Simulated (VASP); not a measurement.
# Band-edge properties of ZnS, part 7 of 7

Aim: the gap of ZnS, the masses at its band edges and their response to strain. The start is a cell from a database of measured crystal structures.

VASP 6.6.1, plane waves and PAW; the level of theory is named at each step.

So far, least gap on mesh and path (eV): step 3 (bands on a dense mesh, PBEsol) 1.98; step 5 (bands with spin-orbit coupling, PBEsol, spin-orbit coupling) 1.96; step 8 (bands on the mesh of the strain series, PBEsol) 1.98; step 10 (bands of the strained cell, strain hydrostatic -0.5 %, PBEsol) 2.04; step 14 (bands of the strained cell, strain along x -0.5 %, PBEsol) 1.99.

The database entry behind the starting cell differs from later determinations by our own check (about 0.1 % short), so it need not match the best structure at ambient conditions.

**16. Bands of the strained cell, strain along x 0.5 %**

Level of this step: PBEsol; plane waves and PAW (Zn, S) (VASP).

The input, INCAR:

```
SYSTEM = ZnS
PREC = Accurate
ENCUT = 400
EDIFF = 1E-06
NELM = 100
ISMEAR = 0
SIGMA = 0.02
LREAL = .FALSE.
ALGO = Normal
GGA = PS
NBANDS = 21
LORBIT = 11
LWAVE = .FALSE.
LCHARG = .FALSE.
KPAR = 4
ISIF = 2
```

The input, POSCAR:

```
ZnS
1.0
    0.0000000000      2.7020000000      2.7020000000
    2.7155100000      0.0000000000      2.7020000000
    2.7155100000      2.7020000000      0.0000000000
Zn S
1 1
Direct
    0.7500000000      0.7500000000      0.7500000000
    0.0000000000      0.0000000000      0.0000000000
```

The input, KPOINTS:

```
Automatic mesh
0
Gamma
10 10 10
0 0 0
```

The input, KPOINTS_OPT:

```
Line mode
16
Line-mode
Reciprocal
  0.00000000   0.00000000   0.00000000 GAMMA
  0.50000000   0.00000000   0.50000000 X

  0.50000000   0.00000000   0.50000000 X
  0.25248137  -0.24751863   0.50000000 Y

  0.25248137  -0.24751863   0.50000000 Y
  0.00000000  -0.37375931   0.37375931 S

  0.00000000  -0.37375931   0.37375931 S
  0.00000000   0.00000000   0.00000000 GAMMA

  0.00000000   0.00000000   0.00000000 GAMMA
  0.00000000   0.50000000   0.50000000 Z

  0.00000000   0.50000000   0.50000000 Z
  0.00000000   0.37375931   0.62624069 S1

  0.00000000   0.37375931   0.62624069 S1
  0.00000000   0.00000000   0.50000000 N

  0.00000000   0.00000000   0.50000000 N
  0.50000000   0.25000000   0.75000000 P

  0.50000000   0.25000000   0.75000000 P
  0.25248137   0.50000000   0.75248137 Y1

  0.25248137   0.50000000   0.75248137 Y1
  0.00000000   0.50000000   0.50000000 Z

  0.50000000   0.00000000   0.50000000 X
  0.50000000   0.25000000   0.75000000 P
```

The projector-augmented-wave data sets are Zn and S (PBE family, release 64).

Command:

```sh
$ mpirun -np 4 vasp_std
```

Output:

```text
[... set-up lines as in an earlier step ...]
 entering main loop
       N       E                     dE             d eps       ncg     rms          rms(c)
DAV:   1     0.912920393163E+02    0.91292E+02   -0.67293E+03  4297   0.845E+02
DAV:   2    -0.507609247194E+00   -0.91800E+02   -0.83191E+02  4434   0.212E+02
DAV:   3    -0.789359733391E+01   -0.73860E+01   -0.72952E+01  5194   0.564E+01
DAV:   4    -0.798294938693E+01   -0.89352E-01   -0.89289E-01  4925   0.619E+00
[...]
DAV:  10    -0.757839028396E+01   -0.78139E-04   -0.14974E-04  4927   0.731E-02    0.550E-02
DAV:  11    -0.757838924247E+01    0.10415E-05   -0.16722E-05  5401   0.436E-02    0.891E-03
DAV:  12    -0.757838934370E+01   -0.10123E-06   -0.24326E-06  5014   0.929E-03
   1 F= -.75783893E+01 E0= -.75783893E+01  d E =-.604844E-33
 Start KPOINTS_OPT (optional k-point list driver)
k-point batch [1-102\176]
       N       E                     dE             ncg
DAV:   1     0.348710675928E+04   -0.45184E+05     4308
DAV:   2    -0.577782349483E+04   -0.92649E+04     4431
DAV:   3    -0.649236992111E+04   -0.71455E+03     5236
DAV:   4    -0.650007122960E+04   -0.77013E+01     4925
DAV:   5    -0.650010833962E+04   -0.37110E-01     5123
DAV:   6    -0.650010863324E+04   -0.29363E-03     5082
DAV:   7    -0.650010863586E+04   -0.26196E-05     4457
DAV:   8    -0.650010863611E+04   -0.24953E-06     3848
k-point batch [103-176\176]
       N       E                     dE             ncg
DAV:   1     0.188489959367E+05   -0.40986E+05     3145
DAV:   2     0.122508281276E+05   -0.65982E+04     3209
DAV:   3     0.117445539183E+05   -0.50627E+03     3763
DAV:   4     0.117389844138E+05   -0.55695E+01     3621
DAV:   5     0.117389589506E+05   -0.25463E-01     3677
DAV:   6     0.117389587577E+05   -0.19294E-03     3842
DAV:   7     0.117389587561E+05   -0.16414E-05     3207
DAV:   8     0.117389587559E+05   -0.15862E-06     2795
```

Run time: 34 s. Hardware: 4 MPI ranks of Intel Xeon Platinum 8259CL at 2.50GHz (Skylake/Cascade Lake), shared host; peak memory 0.85 GiB.

OUTCAR, selected parts (step 16):

```text
  Total       -0.6312892     -0.5779336     -0.5779336      0.0000000      0.0000000     -0.0000000
  in kB      -25.5086146    -23.3526622    -23.3526622      0.0000000      0.0000000     -0.0000000
  external PRESSURE =     -24.0713130 kB  Pullay stress =       0.0000000 kB

 POSITION                                       TOTAL-FORCE (eV/Angst)
 -----------------------------------------------------------------------------------
      4.07327      4.05300      4.05300        -0.000000      0.000000      0.000000
      0.00000      0.00000      0.00000         0.000000     -0.000000     -0.000000
 -----------------------------------------------------------------------------------
    total drift:                                0.000002      0.000001      0.000001

  FREE ENERGIE OF THE ION-ELECTRON SYSTEM (eV)
  ---------------------------------------------------
  free  energy   TOTEN  =        -7.5783893437 eV

  energy  without entropy=       -7.5783893437  energy(sigma->0) =       -7.57838934

[... 2 parts as in an earlier step ...]

[... 1 further part left out ...]
[key lines of the parts left out:]
E-fermi :   2.1357
```

Within 0.02 Å the cell has space group F-43m; at a tight tolerance a small distortion makes it I-4m2.

**17. Deformation of the gap**

This step: gap under strain, PBEsol; plane waves and PAW (VASP 6.6.1).

The slopes are differences of the gaps above.

This step runs nothing: it gathers the runs above.

Linear strain along the axis, or along all three; slopes differ where strain splits an edge or moves it to another point. Gap under strain:

| strain | gap at -0.5 % (eV) | gap unstrained (eV) | gap at +0.5 % (eV) | slope under compression (eV per unit strain) | slope under tension (eV per unit strain) |
| --- | --- | --- | --- | --- | --- |
| hydrostatic | 2.04 | 1.975 | 1.911 | -12.98 | -12.84 |
| along x | 1.985 | 1.975 | 1.948 | -1.94 | -5.5 |

**18. Orbitals for bands with HSE06**

This step: PBE; plane waves and PAW (Zn, S) (VASP 6.6.1).

The hybrid starts from PBE orbitals, which saves many expensive cycles.

The input, INCAR:

```
SYSTEM = ZnS
PREC = Accurate
ENCUT = 400
EDIFF = 1E-05
NELM = 100
ISMEAR = 0
SIGMA = 0.02
LREAL = .FALSE.
ALGO = Normal
GGA = PE
NBANDS = 15
LORBIT = 11
LWAVE = .TRUE.
LCHARG = .FALSE.
KPAR = 4
```

The input, POSCAR:

```
ZnS
1.0
    0.0000000000      2.7020000000      2.7020000000
    2.7020000000      0.0000000000      2.7020000000
    2.7020000000      2.7020000000      0.0000000000
Zn S
1 1
Direct
    0.7500000000      0.7500000000      0.7500000000
    0.0000000000      0.0000000000      0.0000000000
```

The input, KPOINTS:

```
Automatic mesh
0
Gamma
6 6 6
0 0 0
```

Command:

```sh
$ mpirun -np 4 vasp_std
```

Output:

```text
[banner, memory and clock lines left out]
running    4 mpi-ranks, on    1 nodes
 distrk:  each k-point on    1 cores,    4 groups
 distr:  one band on    1 cores,    1 groups

 POSCAR found type information on POSCAR ZnS
 POSCAR found :  2 types and       2 ions
 LDA part: xc-table for (Slater+PW92), standard interpolation
 POSCAR, INCAR and KPOINTS ok, starting setup
 FFT: planning ... GRIDC
 FFT: planning ... GRID_SOFT
 FFT: planning ... GRID
 WAVECAR not read
 entering main loop
       N       E                     dE             d eps       ncg     rms          rms(c)
DAV:   1     0.720539551105E+02    0.72054E+02   -0.74072E+03   480   0.118E+03
DAV:   2    -0.298166572322E+01   -0.75036E+02   -0.71920E+02   522   0.234E+02
DAV:   3    -0.723094033049E+01   -0.42493E+01   -0.42319E+01   620   0.556E+01
DAV:   4    -0.727086175393E+01   -0.39921E-01   -0.39915E-01   557   0.576E+00
DAV:   5    -0.727137144119E+01   -0.50969E-03   -0.50968E-03   606   0.617E-01    0.686E+00
DAV:   6    -0.686135215136E+01    0.41002E+00   -0.78533E-01   710   0.317E+01    0.534E+00
DAV:   7    -0.684163879168E+01    0.19713E-01   -0.26994E-01   543   0.483E+00    0.274E+00
DAV:   8    -0.684106218855E+01    0.57660E-03   -0.53882E-03   575   0.855E-01    0.745E-01
DAV:   9    -0.684132711598E+01   -0.26493E-03   -0.12769E-03   564   0.295E-01    0.976E-02
DAV:  10    -0.684149460648E+01   -0.16749E-03   -0.20237E-04   544   0.136E-01    0.475E-02
DAV:  11    -0.684149108284E+01    0.35236E-05   -0.30078E-05   606   0.782E-02
   1 F= -.68414911E+01 E0= -.68414911E+01  d E =-.380166E-19
 writing wavefunctions
```

Elapsed: 4 s, on 4 MPI ranks; peak memory 0.56 GiB; 14 s of CPU time.

OUTCAR, selected parts (step 18):

```text
   k-points           NKPTS =     16   k-points in BZ     NKDIM =     16   number of bands    NBANDS=     15

   NELECT =      18.0000    total number of electrons

 E-fermi :   2.2300

 k-point     1 :       0.0000    0.0000    0.0000
  band No.  band energies     occupation
    ...
      5      -3.7306      2.00000
      6      -3.7306      2.00000
      7       2.1101      2.00000
      8       2.1101      2.00000
      9       2.1101      2.00000
     10       4.2209      0.00000
     11       8.5036      0.00000
     12       8.5036      0.00000
     13       8.5036      0.00000
     14      13.8716      0.00000
    ...

  Total        0.3762068      0.3762068      0.3762068      0.0000000      0.0000000      0.0000000
  in kB       15.2774623     15.2774623     15.2774623      0.0000000      0.0000000      0.0000000
  external PRESSURE =      15.2774623 kB  Pullay stress =       0.0000000 kB

  FREE ENERGIE OF THE ION-ELECTRON SYSTEM (eV)
  ---------------------------------------------------
  free  energy   TOTEN  =        -6.8414910828 eV

  energy  without entropy=       -6.8414910828  energy(sigma->0) =       -6.84149108

[... 7 parts as in an earlier step ...]

[... 10 further parts left out ...]
```

This step gave:

| Property | Result |
| --- | --- |
| SCF cycles | 11 |
| bands | 15 |
| irreducible k-points | 16 |
| symmetry operations | 24 |
| free energy (TOTEN) | -6.841 eV |
| Fermi energy | 2.23 eV |
| pressure | 1.528 GPa |
| gap on the k-mesh | 2.111 eV |
| least direct gap on the k-mesh | 2.111 eV |

At this level the gap is 2.11 eV on the k-mesh of the self-consistent run, which can miss the band edges.

**19. Bands with HSE06**

This step: HSE06; plane waves and PAW (Zn, S) (VASP 6.6.1).

A quarter of screened exact exchange corrects much of the semilocal gap error; its cost forces a coarser mesh.

The input, INCAR:

```
SYSTEM = ZnS
PREC = Accurate
ENCUT = 400
EDIFF = 1E-06
NELM = 100
ISMEAR = 0
SIGMA = 0.02
LREAL = .FALSE.
ALGO = Normal
LHFCALC = .TRUE.
AEXX = 0.25
GGA = PE
HFSCREEN = 0.2
LASPH = .TRUE.
NBANDS = 15
PRECFOCK = Fast
LORBIT = 11
LWAVE = .FALSE.
LCHARG = .FALSE.
KPAR = 4
ISIF = 2
```

POSCAR is that of step 18.

KPOINTS is that of step 18.

The input, KPOINTS_OPT:

```
Line mode
8
Line-mode
Reciprocal
  0.00000000   0.00000000   0.00000000 GAMMA
  0.50000000   0.00000000   0.50000000 X

  0.50000000   0.00000000   0.50000000 X
  0.50000000   0.25000000   0.75000000 W

  0.50000000   0.25000000   0.75000000 W
  0.37500000   0.37500000   0.75000000 K

  0.37500000   0.37500000   0.75000000 K
  0.00000000   0.00000000   0.00000000 GAMMA

  0.00000000   0.00000000   0.00000000 GAMMA
  0.50000000   0.50000000   0.50000000 L

  0.50000000   0.50000000   0.50000000 L
  0.62500000   0.25000000   0.62500000 U

  0.62500000   0.25000000   0.62500000 U
  0.50000000   0.25000000   0.75000000 W

  0.50000000   0.25000000   0.75000000 W
  0.50000000   0.50000000   0.50000000 L

  0.50000000   0.50000000   0.50000000 L
  0.37500000   0.37500000   0.75000000 K

  0.62500000   0.25000000   0.62500000 U
  0.50000000   0.00000000   0.50000000 X
```

The WAVECAR or CHGCAR of an earlier step is read.

Command:

```sh
$ mpirun -np 4 vasp_std
```

Output:

```text
[banner, memory and clock lines left out]
running    4 mpi-ranks, on    1 nodes
 distrk:  each k-point on    1 cores,    4 groups
 distr:  one band on    1 cores,    1 groups

 POSCAR found type information on POSCAR ZnS
 POSCAR found :  2 types and       2 ions
 LDA part: xc-table for (Slater+PW92), standard interpolation
 found WAVECAR, reading the header
 POSCAR, INCAR and KPOINTS ok, starting setup
 FFT: planning ... GRIDC
 FFT: planning ... GRID_SOFT
 FFT: planning ... GRID
 reading WAVECAR
 the WAVECAR file was read successfully
 initial charge from wavefunction
 entering main loop
       N       E                     dE             d eps       ncg     rms          rms(c)
DAV:   1    -0.841107886879E+01   -0.84111E+01   -0.53009E-01   640   0.269E+01    0.176E+00
DAV:   2    -0.838798504915E+01    0.23094E-01   -0.18573E-01   579   0.921E+00    0.731E-01
DAV:   3    -0.838915670875E+01   -0.11717E-02   -0.18956E-02   620   0.232E+00    0.499E-01
DAV:   4    -0.838913838089E+01    0.18328E-04   -0.18740E-03   578   0.527E-01    0.297E-01
DAV:   5    -0.838909434627E+01    0.44035E-04   -0.15212E-04   684   0.143E-01    0.176E-01
DAV:   6    -0.838908188554E+01    0.12461E-04   -0.27991E-05   578   0.524E-02    0.101E-01
DAV:   7    -0.838907391339E+01    0.79722E-05   -0.24453E-06   543   0.174E-02    0.538E-02
DAV:   8    -0.838907083499E+01    0.30784E-05   -0.97390E-07   436   0.810E-03    0.285E-02
DAV:   9    -0.838906939745E+01    0.14375E-05   -0.43471E-07   317   0.564E-03    0.142E-02
DAV:  10    -0.838906879518E+01    0.60226E-06   -0.13901E-07   289   0.371E-03
   1 F= -.83890688E+01 E0= -.83890688E+01  d E =-.133226E-20
 Start KPOINTS_OPT (optional k-point list driver)
k-point batch [1-16\80]
       N       E                     dE             ncg
DAV:   1     0.123834186422E+03   -0.71690E+04      480
DAV:   2    -0.137744388728E+04   -0.15013E+04      536
DAV:   3    -0.147710785743E+04   -0.99664E+02      578
DAV:   4    -0.147881726792E+04   -0.17094E+01      641
DAV:   5    -0.147883481741E+04   -0.17549E-01      655
DAV:   6    -0.147883506331E+04   -0.24590E-03      634
DAV:   7    -0.147883506824E+04   -0.49279E-05      595
DAV:   8    -0.147883506840E+04   -0.16123E-06      506
[...]
k-point batch [65-80\80]
       N       E                     dE             ncg
DAV:   1     0.126284661008E+03   -0.89182E+04      480
DAV:   2    -0.141800709999E+04   -0.15443E+04      557
DAV:   3    -0.151570113419E+04   -0.97694E+02      571
DAV:   4    -0.151728253438E+04   -0.15814E+01      641
DAV:   5    -0.151729819321E+04   -0.15659E-01      634
DAV:   6    -0.151729842687E+04   -0.23365E-03      634
DAV:   7    -0.151729843130E+04   -0.44341E-05      557
DAV:   8    -0.151729843150E+04   -0.19872E-06      478
```

Elapsed: 16 min, on 4 MPI ranks; peak memory 1.1 GiB.

Parts of OUTCAR (step 19):

```text
   k-points           NKPTS =     16   k-points in BZ     NKDIM =    216   number of bands    NBANDS=     15

   NELECT =      18.0000    total number of electrons

  exchange ACFDT corr.  =         0.00000000  see jH, gK, PRB 81, 115126

 E-fermi :   1.4984

 k-point     1 :       0.0000    0.0000    0.0000
  band No.  band energies     occupation
    ...
      5      -6.0314      2.00000
      6      -6.0314      2.00000
      7       1.3731      2.00000
      8       1.3731      2.00000
      9       1.3731      2.00000
     10       4.7166      0.00000
     11       9.0738      0.00000
     12       9.0738      0.00000
     13       9.0738      0.00000
     14      14.5887      0.00000
    ...

  Total        0.1480207      0.1480207      0.1480207     -0.0000000      0.0000000     -0.0000000
  in kB        6.0110039      6.0110039      6.0110039     -0.0000000      0.0000000     -0.0000000
  external PRESSURE =       6.0110039 kB  Pullay stress =       0.0000000 kB

 POSITION                                       TOTAL-FORCE (eV/Angst)
 -----------------------------------------------------------------------------------
      4.05300      4.05300      4.05300         0.000000      0.000000     -0.000000
      0.00000      0.00000      0.00000        -0.000000     -0.000000      0.000000
 -----------------------------------------------------------------------------------
    total drift:                                0.000090      0.000039      0.000039

  FREE ENERGIE OF THE ION-ELECTRON SYSTEM (eV)
  ---------------------------------------------------
  free  energy   TOTEN  =        -8.3890687952 eV

  energy  without entropy=       -8.3890687952  energy(sigma->0) =       -8.38906880

[... 7 parts as in an earlier step ...]

[... 9 further parts left out ...]
```

Numbers from this step:

```yaml
scf_cycles: 10
free_energy_toten: -8.389 eV
fermi_energy: 1.498 eV
pressure: 0.6011 GPa
least_gap_on_mesh_and_path: 3.343 eV
least_direct_gap_on_mesh_and_path: 3.343 eV
```

Electronic bands along the path, in eV, zero at the valence-band top; v1 is the highest filled band, c1 the lowest empty one:

| point | v4 | v3 | v2 | v1 | c1 | c2 | c3 | c4 |
| --- | --- | --- | --- | --- | --- | --- | --- | --- |
| Γ | -7.40 | 0.00 | 0.00 | 0.00 | 3.34 | 7.70 | 7.70 | 7.70 |
| X | -7.13 | -4.99 | -2.35 | -2.35 | 4.39 | 5.28 | 12.57 | 13.72 |
| W | -6.96 | -4.83 | -2.98 | -2.87 | 6.80 | 7.56 | 9.25 | 9.44 |
| K | -7.01 | -4.90 | -3.35 | -1.92 | 5.24 | 7.30 | 10.78 | 11.30 |
| Γ | -7.40 | 0.00 | 0.00 | 0.00 | 3.34 | 7.70 | 7.70 | 7.70 |
| L | -7.17 | -5.61 | -0.92 | -0.92 | 4.56 | 8.20 | 8.20 | 10.23 |
| U | -7.01 | -4.90 | -3.35 | -1.92 | 5.24 | 7.30 | 10.78 | 11.30 |
| W | -6.96 | -4.83 | -2.98 | -2.87 | 6.80 | 7.56 | 9.25 | 9.44 |
| L | -7.17 | -5.61 | -0.92 | -0.92 | 4.56 | 8.20 | 8.20 | 10.23 |
| K | -7.01 | -4.90 | -3.35 | -1.92 | 5.24 | 7.30 | 10.78 | 11.30 |
| jump to U | -7.01 | -4.90 | -3.35 | -1.92 | 5.24 | 7.30 | 10.78 | 11.30 |
| X | -7.13 | -4.99 | -2.35 | -2.35 | 4.39 | 5.28 | 12.57 | 13.72 |

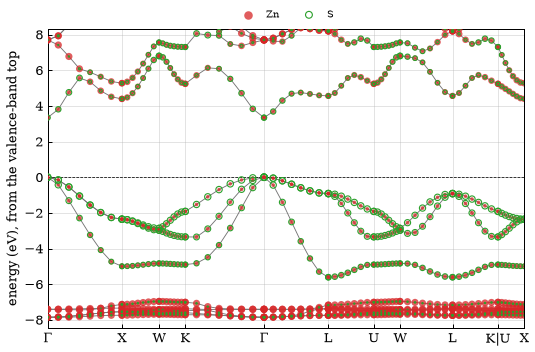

Electronic bands along the path; dots are coloured as in the legend, and their area grows with the weight.

The path shows a direct gap of 3.34 eV (valence top at Γ, conduction bottom at Γ).

**20. Results**

| Item | Value |
| --- | --- |
| gap, PBEsol | 1.98 eV |
| gap with spin-orbit coupling | 1.96 eV |
| gap, HSE06 without spin-orbit coupling | 3.34 eV |
| electron masses, over edge bands and x, y, z, with spin-orbit coupling | 0.16 to 0.16 electron masses |
| hole masses, over edge bands and x, y, z, with spin-orbit coupling | 0.24 to 0.68 electron masses |
| mean electronic dielectric constant | 6.08 |

**Reading.** In this F-43m structure, which need not be the stable phase, the PBEsol gap is 1.98 eV and direct. Spin-orbit coupling changes the gap by -0.02 eV. HSE06, on a coarser mesh, gives 3.34 eV, 1.37 eV more. The two step lengths give masses within 10 % of each other, so the edges are near parabolic along x, y and z; other directions were not tested. The strain series leaves spin-orbit coupling out, which changes how the degenerate top splits under uniaxial strain, so those slopes would differ with it. Stretching all axes by 0.5 % moves the gap by -64 meV. Where a small direct gap sets a mass, a semilocal functional that makes the gap too small makes the mass too light; phonons, excitons and temperature are left out.

Comparison with the measured values:

| quantity | measured | PBEsol | PBEsol, spin-orbit coupling | HSE06 |
| --- | --- | --- | --- | --- |
| band gap (direct gap) (eV) | 3.85 | 1.98 (-1.87 eV) | 1.96 (-1.89 eV) | 3.34 (-0.51 eV) |

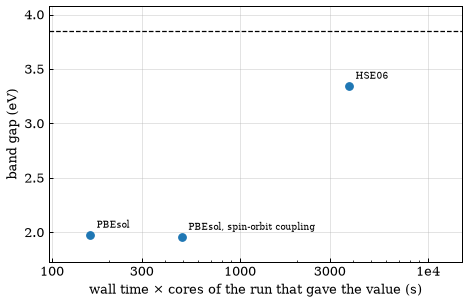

The band gap by level, against the cost of each run; the dashed line is the measured value.

Measured values from arxiv:0911.5022 (2009).

How well it matches: For the band gap, of the levels listed nearest comes HSE06 (-0.51 eV, fair agreement) and farthest PBEsol, spin-orbit coupling (-1.89 eV, a clear miss). Zero-point and thermal motion shift the measured gap.

[Lines on the potential files, build, host, timing and source positions are cut from VASP's logs without a mark.]

[Logs are printed without paths, hosts, clocks, repeated set-up lines and the standing remarks that a program may print on its own settings, such as how far it seeks lower states.]

[Hosts, paths, dates, database ids (printed as entryN), source tags and the programs' standing remarks are cut or masked in the printed files.]

[In band tables of VASP the shares of atoms and orbitals are scaled to a sum of 1 inside the atoms' spheres.]
